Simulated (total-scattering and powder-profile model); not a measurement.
# Li₂FeS₂: one structure, two pair distribution functions

Li₂FeS₂ (space group P4₂/mcm, No. 132), a = 5.771 Å and c = 5.691 Å (computed by DFT). Both functions were computed from this structure, cut at Q = 30 Å⁻¹.

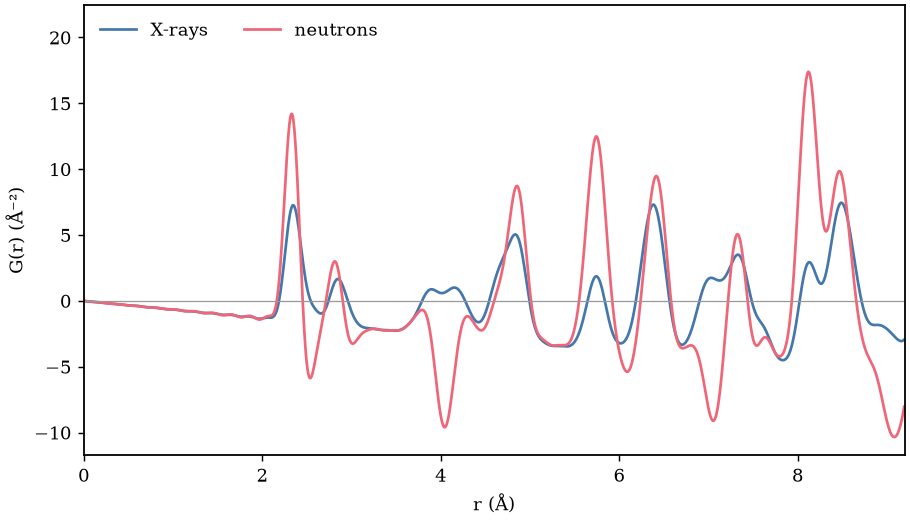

Every pair of atoms contributes at the same distance to both curves, but not with the same weight, since it counts by the product of what both atoms scatter. Fe–Fe pairs, nearest at 2.85 Å, have a weight of 4.13 with X-rays and 17.35 with neutrons (1 would be a pair of average scatterers). X-rays weigh atoms by their electrons (Fe 26, S 16 and Li 3), neutrons by nuclear scattering lengths (Fe 9.4 fm, S 2.8 fm and Li −1.9 fm). The structure is taken as given: this run doesn't tell whether it is the form that the compound takes at room conditions.
